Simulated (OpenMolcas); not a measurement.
**Multiconfigurational calculation for Pr³⁺**

- system: Pr³⁺, among 8 point charges of −1.5 e at 2.44 Å, cube (Oh), whose field is part of the energies.
- method: state-averaged CASSCF, active space 2 electrons in the shell 4f, basis ANO-RCC-VDZP, DKH2 scalar Hamiltonian, spin-orbit coupling by RASSI with atomic mean-field integrals (OpenMolcas)

Input file:
```
&GATEWAY
Coord
1

Pr 0.0 0.0 0.0
Basis=ANO-RCC-VDZP
Group=XYZ
NoMove
AngMom=0.0 0.0 0.0
AMFI
XField
4 Angstrom 0
1.408735 1.408735 1.408735 -1.500000
1.408735 1.408735 -1.408735 -1.500000
1.408735 -1.408735 1.408735 -1.500000
1.408735 -1.408735 -1.408735 -1.500000
&SEWARD
&RASSCF
FileOrb=start.orb
Symmetry=1
Spin=3
nActEl=2 0 0
Inactive=15 12
Ras2=0 7
CIRoot=21 21 1
SDav=21
CIMx=300
Iter=120 100
PrWF=0.3
OrbListing=Nothing
MaxOrb=0
>>> COPY $Project.JobIph JOB001
&RASSCF
FileOrb=start.orb
Symmetry=1
Spin=1
nActEl=2 0 0
Inactive=15 12
Ras2=0 7
CIRoot=28 28 1
SDav=28
CIMx=300
Iter=120 100
PrWF=0.3
OrbListing=Nothing
MaxOrb=0
CIOnly
>>> COPY $Project.JobIph JOB002
&RASSI
NrOfJobIphs=2 21 27
1 2 3 4 5 6 7 8 9 10 11 12 13 14 15 16 17 18 19 20 21
1 2 3 4 5 6 7 8 9 10 11 12 13 14 15 16 17 18 19 20 21 22 23 24 25 26 27
IphNames
JOB001
JOB002
EJob
SpinOrbit
DIPRint=1.0
SOCoupling=1000.0
Subsets=2
Property=9
'ANGMOM' 1 'ANGMOM' 2 'ANGMOM' 3 'MLTPL  1' 1 'MLTPL  1' 2 'MLTPL  1' 3
'AMFI' 1 'AMFI' 2 'AMFI' 3
SOProperty=3
'ANGMOM' 1 'ANGMOM' 2 'ANGMOM' 3
```

The file start.orb holds starting orbitals from an earlier step. A driver script formed the levels outside the program, from RASSI's spin-orbit matrix and the active-space energies, averaged over the components of each term or state.

Hardware: 1 thread of Intel Xeon (Sapphire Rapids), 288 GiB of memory available, shared host.

Command:
```bash
OMP_NUM_THREADS=1 MOLCAS_MEM=2252 MOLCAS_PROJECT=a pymolcas a.inp > a.log  # once for each step of the input, in one work folder
```

Output (extracts):
```
--- SEWARD ---
Basis set label: PR.ANO-RCC...7S6P4D2F1G.

      Electronic valence basis set:
      ------------------
      Associated Effective Charge  59.000000 au
      Associated Actual Charge     59.000000 au
      Nuclear Model: Point charge

      Shell  nPrim  nBasis  Cartesian Spherical Contaminant
         s      25       7        X
         p      22       6        X
         d      15       4                 X
         f      11       2                 X
         g       4       1                 X
                  Relativistic Douglas-Kroll-Hess integrals:
                    - DKH order of Hamiltonian: 2
                    - DKH order of Properties : 0
                  Atomic mean-field integrals
--- RASSCF ---
Wave function specifications:
      -----------------------------

      Number of closed shell electrons          54
      Number of electrons in active shells       2
      Max number of holes in RAS1 space          0
      Max nr of electrons in RAS3 space          0
      Number of inactive orbitals               27
      Number of active orbitals                  7
      Number of secondary orbitals              34
      Spin quantum number                      1.0
      State symmetry                             1
Orbital specifications:
      -----------------------

      Symmetry species                           1   2
                                                ag  au
      Frozen orbitals                            0   0
      Inactive orbitals                         15  12
      Active orbitals                            0   7
      RAS1 orbitals                              0   0
      RAS2 orbitals                              0   7
      RAS3 orbitals                              0   0
      Secondary orbitals                        21  13
      Deleted orbitals                           0   0
      Number of basis functions                 36  32
      Number of CSFs                            21
      Number of root(s) required                21
      Iter CI   SX   CI       RASSCF       Energy    max ROT     max BLB   max BLB  Level Ln srch  Step   QN
          iter iter root      energy       change     param      element    value   shift minimum  type update
 Nr of preliminary CI iterations:   1
      Total energies have been shifted. Add                -9000.00 au
        1   1    8    0  -236.21079818    0.00E+00   7.62E-02   10  23 2 -1.81E-01*  0.44   0.00    SX    NO
        2   1    8    0  -236.26325963   -5.25E-02* -2.23E-02   12  25 1  5.05E-02*  0.63   0.00    SX    NO
        3   1    7    0  -236.26690579   -3.65E-03* -3.67E-03   12  22 2  1.40E-02*  0.59   0.00    SX    NO
        4   1    7    0  -236.26722435   -3.19E-04* -1.53E-03   11  21 2  4.64E-03*  0.60   0.00    SX    NO
        5   1    6    0  -236.26727014   -4.58E-05* -7.82E-04   11  21 2  2.38E-03*  0.60   1.51    LS   YES
        6   1    7    0  -236.26727612   -5.98E-06* -5.17E-04   13  26 1 -1.60E-03*  0.60   1.01    QN   YES
        7   1    6    0  -236.26728128   -5.16E-06* -9.49E-05   12  16 2 -2.70E-04*  0.60   1.04    QN   YES
        8   1    5    0  -236.26728149   -2.02E-07* -6.50E-05   12  16 2 -1.35E-04*  0.60   1.69    LS   YES
        9   1    5    0  -236.26728153   -4.01E-08*  2.13E-05   12  25 1  7.19E-05   0.60   1.00    QN   YES
       10   1    4    0  -236.26728154   -1.14E-08* -1.39E-05   12  16 2 -2.27E-05   0.60   1.44    QN   YES
       11   1    4    0  -236.26728154   -2.33E-09  -3.16E-06   12  25 2 -7.39E-06   0.60   1.16    QN   YES
      Convergence after 11 iterations
       12   1    4    0  -236.26728154   -1.44E-10  -3.16E-06   12  25 1 -2.13E-06   0.60   1.16    QN   YES
      Natural orbitals and occupation numbers for root  1
      sym 2:   0.626579   0.020297   0.353124   0.626579   0.020297   0.353124   0.000000
      Natural orbitals and occupation numbers for root  2
      sym 2:   0.042383  -0.000000   0.042383   0.645773   0.311843   0.311843   0.645773
      Natural orbitals and occupation numbers for root  3
      sym 2:   0.355356   0.355356   0.624723   0.019921   0.624723   0.019921  -0.000000
::    RASSCF root number  1 Total energy:  -9236.29558260
::    RASSCF root number  2 Total energy:  -9236.29558260
::    RASSCF root number  3 Total energy:  -9236.29558260
::    RASSCF root number  4 Total energy:  -9236.29543737
::    RASSCF root number  5 Total energy:  -9236.29543737
::    RASSCF root number  6 Total energy:  -9236.29378002
::    RASSCF root number  7 Total energy:  -9236.29378002
::    RASSCF root number  8 Total energy:  -9236.29378002
::    RASSCF root number  9 Total energy:  -9236.29364914
::    RASSCF root number 10 Total energy:  -9236.29364914
::    RASSCF root number 11 Total energy:  -9236.29364914
::    RASSCF root number 12 Total energy:  -9236.26859936
::    RASSCF root number 13 Total energy:  -9236.26729376
::    RASSCF root number 14 Total energy:  -9236.26729376
::    RASSCF root number 15 Total energy:  -9236.26729376
::    RASSCF root number 16 Total energy:  -9236.26673399
::    RASSCF root number 17 Total energy:  -9236.26673399
::    RASSCF root number 18 Total energy:  -9236.26673399
::    RASSCF root number 19 Total energy:  -9236.16743990
::    RASSCF root number 20 Total energy:  -9236.16743990
::    RASSCF root number 21 Total energy:  -9236.16743990
--- RASSCF ---
Wave function specifications:
      -----------------------------

      Number of closed shell electrons          54
      Number of electrons in active shells       2
      Max number of holes in RAS1 space          0
      Max nr of electrons in RAS3 space          0
      Number of inactive orbitals               27
      Number of active orbitals                  7
      Number of secondary orbitals              34
      Spin quantum number                      0.0
      State symmetry                             1
Orbital specifications:
      -----------------------

      Symmetry species                           1   2
                                                ag  au
      Frozen orbitals                            0   0
      Inactive orbitals                         15  12
      Active orbitals                            0   7
      RAS1 orbitals                              0   0
      RAS2 orbitals                              0   7
      RAS3 orbitals                              0   0
      Secondary orbitals                        21  13
      Deleted orbitals                           0   0
      Number of basis functions                 36  32
      Number of CSFs                            28
      Number of root(s) required                28
      Iter CI   SX   CI       RASSCF       Energy    max ROT     max BLB   max BLB  Level Ln srch  Step   QN
          iter iter root      energy       change     param      element    value   shift minimum  type update
 Nr of preliminary CI iterations:   1
        1   1    0    0 -9236.20327874    0.00E+00   0.00E+00   15  28 2 -5.03E-03*  0.00   0.00    SX    NO
      Natural orbitals and occupation numbers for root  1
      sym 2:   0.020483   0.821592   0.000148   0.029851   0.144708   0.193652   0.789567
      Natural orbitals and occupation numbers for root  2
      sym 2:   0.126627   0.025828   0.835215   0.009115   0.733817   0.001536   0.267863
      Natural orbitals and occupation numbers for root  3
      sym 2:   0.802493   0.019172   0.177120   0.792231   0.191746   0.000016   0.017221
::    RASSCF root number  1 Total energy:  -9236.26443915
::    RASSCF root number  2 Total energy:  -9236.26443915
::    RASSCF root number  3 Total energy:  -9236.26443915
::    RASSCF root number  4 Total energy:  -9236.26389229
::    RASSCF root number  5 Total energy:  -9236.26389229
::    RASSCF root number  6 Total energy:  -9236.26300819
::    RASSCF root number  7 Total energy:  -9236.26300819
::    RASSCF root number  8 Total energy:  -9236.26300819
::    RASSCF root number  9 Total energy:  -9236.26180017
::    RASSCF root number 10 Total energy:  -9236.20001188
::    RASSCF root number 11 Total energy:  -9236.20001188
::    RASSCF root number 12 Total energy:  -9236.19767071
::    RASSCF root number 13 Total energy:  -9236.19767071
::    RASSCF root number 14 Total energy:  -9236.19767071
::    RASSCF root number 15 Total energy:  -9236.17966709
::    RASSCF root number 16 Total energy:  -9236.17966709
::    RASSCF root number 17 Total energy:  -9236.17955768
::    RASSCF root number 18 Total energy:  -9236.17955768
::    RASSCF root number 19 Total energy:  -9236.17955768
::    RASSCF root number 20 Total energy:  -9236.17929453
::    RASSCF root number 21 Total energy:  -9236.17720384
::    RASSCF root number 22 Total energy:  -9236.17720384
::    RASSCF root number 23 Total energy:  -9236.17720384
::    RASSCF root number 24 Total energy:  -9236.17679745
::    RASSCF root number 25 Total energy:  -9236.17679745
::    RASSCF root number 26 Total energy:  -9236.17679745
::    RASSCF root number 27 Total energy:  -9236.17631389
::    RASSCF root number 28 Total energy:  -9236.01122267
--- RASSI ---
SPIN-FREE ENERGIES:
  (Shifted by EMIN (a.u.) =      -9236.2955825982)

 SF State       Relative EMIN(au)   Rel lowest level(eV)    D:o, cm**(-1)      L_eff

     1             0.0000000000        0.0000000000              0.0000         5.0
     2             0.0000000000        0.0000000000              0.0000         5.0
     3             0.0000000000        0.0000000000              0.0000         5.0
     4             0.0001452331        0.0039519945             31.8750         5.0
     5             0.0001452331        0.0039519945             31.8750         5.0
     6             0.0018025809        0.0490507254            395.6208         5.0
     7             0.0018025809        0.0490507254            395.6208         5.0
     8             0.0018025809        0.0490507254            395.6208         5.0
     9             0.0019334535        0.0526119507            424.3440         5.0
    10             0.0019334535        0.0526119507            424.3440         5.0
    11             0.0019334535        0.0526119507            424.3440         5.0
    12             0.0269832432        0.7342514528           5922.1374         3.0
    13             0.0282888362        0.7697784496           6208.6819         3.0
    14             0.0282888362        0.7697784496           6208.6819         3.0
    15             0.0282888362        0.7697784496           6208.6819         3.0
    16             0.0288486073        0.7850105948           6331.5374         3.0
    17             0.0288486073        0.7850105948           6331.5374         3.0
    18             0.0288486073        0.7850105948           6331.5374         3.0
    22             0.0311434507        0.8474564648           6835.1974         4.0
    23             0.0311434507        0.8474564648           6835.1974         4.0
    24             0.0311434507        0.8474564648           6835.1974         4.0
    25             0.0316903088        0.8623372336           6955.2188         4.0
    26             0.0316903088        0.8623372336           6955.2188         4.0
    27             0.0325744118        0.8863949014           7149.2570         4.0
    28             0.0325744118        0.8863949014           7149.2570         4.0
    29             0.0325744118        0.8863949014           7149.2570         4.0
    30             0.0337824309        0.9192667761           7414.3866         4.0
    31             0.0955707160        2.6006116663          20975.3477         2.0
    32             0.0955707160        2.6006116663          20975.3477         2.0
    33             0.0979118881        2.6643182053          21489.1755         2.0
    34             0.0979118881        2.6643182053          21489.1755         2.0
    35             0.0979118881        2.6643182053          21489.1755         2.0
    36             0.1159155109        3.1542217377          25440.5140         6.0
    37             0.1159155109        3.1542217377          25440.5140         6.0
    38             0.1160249219        3.1571989640          25464.5270         6.0
    39             0.1160249219        3.1571989640          25464.5270         6.0
    40             0.1160249219        3.1571989640          25464.5270         6.0
    41             0.1162880715        3.1643596305          25522.2816         6.0
    42             0.1183787561        3.2212500543          25981.1338         6.0
    43             0.1183787561        3.2212500543          25981.1338         6.0
Eigenvalues of complex Hamiltonian:
   -----------------------------------
  (Shifted by EMIN (a.u.) =      -9236.2955825982)

 SO State       Relative EMIN(au)   Rel lowest level(eV)    D:o, cm**(-1)     J-value

     1            -0.0121436969        0.0000000000              0.0000         3.2
     2            -0.0121436969        0.0000000000              0.0000         3.2
     3            -0.0121436969        0.0000000000              0.0000         3.1
     4            -0.0108983980        0.0338863095            273.3115         2.9
     5            -0.0108983980        0.0338863095            273.3115         3.5
     6            -0.0107028141        0.0392084173            316.2372         3.7
     7            -0.0107028141        0.0392084173            316.2372         2.1
     8            -0.0107028141        0.0392084172            316.2372         3.6
     9            -0.0104615220        0.0457743121            369.1947         3.2
    10            -0.0014419547        0.2912092404           2348.7609         3.8
    11            -0.0014419547        0.2912092404           2348.7609         4.2
    12            -0.0014419547        0.2912092405           2348.7609         4.0
    13            -0.0012915914        0.2953008344           2381.7619         4.0
    14            -0.0012915914        0.2953008344           2381.7619         4.0
    15            -0.0004332025        0.3186587852           2570.1564         3.8
    16            -0.0004332025        0.3186587851           2570.1564         3.9
    17            -0.0004332025        0.3186587851           2570.1564         4.3
    18            -0.0002479664        0.3236993168           2610.8111         3.6
    19            -0.0002479664        0.3236993169           2610.8111         4.7
    20            -0.0002479664        0.3236993169           2610.8111         3.5
    21             0.0091492306        0.5794100745           4673.2574         4.8
    22             0.0094204738        0.5867909768           4732.7884         4.9
    23             0.0094204738        0.5867909768           4732.7884         4.6
    24             0.0094204738        0.5867909769           4732.7884         4.9
    25             0.0096006951        0.5916950503           4772.3424         5.1
    26             0.0096006951        0.5916950503           4772.3424         4.7
    27             0.0096006951        0.5916950504           4772.3424         4.7
    28             0.0109035012        0.6271462098           5058.2753         4.9
    29             0.0109035012        0.6271462099           5058.2753         4.7
    30             0.0109275468        0.6278005221           5063.5527         5.6
    31             0.0109275467        0.6278005219           5063.5527         5.7
    32             0.0109275467        0.6278005220           5063.5527         2.6
    33             0.0109799121        0.6292254557           5075.0456         4.8
    34             0.0196079387        0.8640060215           6968.6785         1.7
    35             0.0196079387        0.8640060214           6968.6785         1.8
    36             0.0196079387        0.8640060214           6968.6785         1.2
    37             0.0201109626        0.8776939978           7079.0795         2.0
    38             0.0201109626        0.8776939977           7079.0795         1.1
    39             0.0255366364        1.0253341027           8269.8773         2.9
    40             0.0255366364        1.0253341027           8269.8773         3.3
    41             0.0255366364        1.0253341027           8269.8773         2.9
Weights of the five most important spin-orbit-free states for each spin-orbit state.

 SO State  Total energy (au)           Spin-free states, spin, and weights
 -------------------------------------------------------------------------------------------------------
    1        -0.012144       2 1.0  0.2663    4 1.0  0.2385    3 1.0  0.2183    5 1.0  0.1295    1 1.0  0.1216
    2        -0.012144       5 1.0  0.2238    2 1.0  0.2044    1 1.0  0.2016    3 1.0  0.2001    4 1.0  0.1443
    3        -0.012144       1 1.0  0.2830    5 1.0  0.1988    3 1.0  0.1877    4 1.0  0.1693    2 1.0  0.1355
    4        -0.010898      11 1.0  0.2224    3 1.0  0.1822   10 1.0  0.1801    2 1.0  0.1176    9 1.0  0.0977
    5        -0.010898       9 1.0  0.2358    1 1.0  0.1922   10 1.0  0.1534   11 1.0  0.1110    2 1.0  0.0977
    6        -0.010703       8 1.0  0.1731    9 1.0  0.1714   10 1.0  0.1386    7 1.0  0.1349    4 1.0  0.1222
    7        -0.010703      10 1.0  0.2010    6 1.0  0.1591    4 1.0  0.1570   11 1.0  0.1491    8 1.0  0.1132
    8        -0.010703       9 1.0  0.1787    5 1.0  0.1771   11 1.0  0.1609    6 1.0  0.1489    7 1.0  0.1375
    9        -0.010462       8 1.0  0.3090    7 1.0  0.3090    6 1.0  0.3090   30 0.0  0.0235    2 1.0  0.0162
   10        -0.001442       4 1.0  0.3250    2 1.0  0.1818    1 1.0  0.1681    5 1.0  0.1050   10 1.0  0.0667
   11        -0.001442       5 1.0  0.3592    3 1.0  0.1806    1 1.0  0.0998    2 1.0  0.0870    4 1.0  0.0708
   12        -0.001442       4 1.0  0.2492    5 1.0  0.1808    3 1.0  0.1692    1 1.0  0.0996    2 1.0  0.0987
```

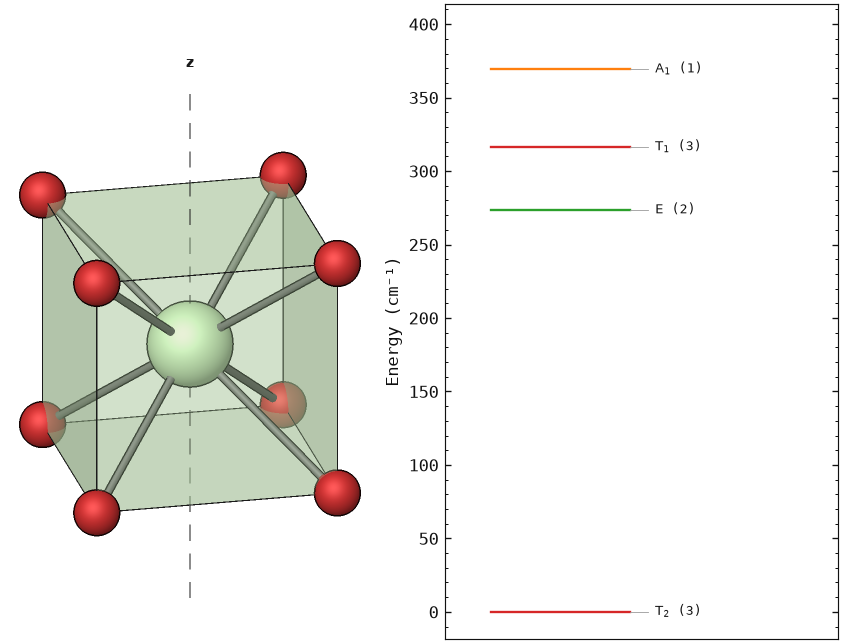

Fig. 1: Pr³⁺ (4f²) among 8 point charges of −1.5 e at 2.44 Å, arranged as: cube (Oh), with its levels. Labels give the representation in O, Td, D4 or D3 as the site allows (double group for half-integer spin) where it could be assigned and, in brackets, the degeneracy; spin-free states, where drawn, share the zero of the spin-orbit levels. The ground level is T₂, 3-fold degenerate, 97 % from states of spin multiplicity 3 (of the 28 states of multiplicity 1, 27 enter the spin-orbit step), effective J = 4.00, with |mJ| = 3 the largest share (58 %). The next level lies at 273 cm⁻¹ (E). The lowest J multiplet spreads over 369 cm⁻¹.

Key numbers:

| quantity | value |
| --- | --- |
| outcome | converged |
| energy of the lowest spin-free term | −9236.29558 hartree |
| energy of the lowest spin-orbit level | −9236.30773 hartree |
| largest spread among components of a term | 0.0 cm⁻¹ |
| wall time | 10 s |

Notes:

Without dynamic correlation the splittings between terms come out too large, often by 20 to 50 %. Limits: point charges have no covalency.
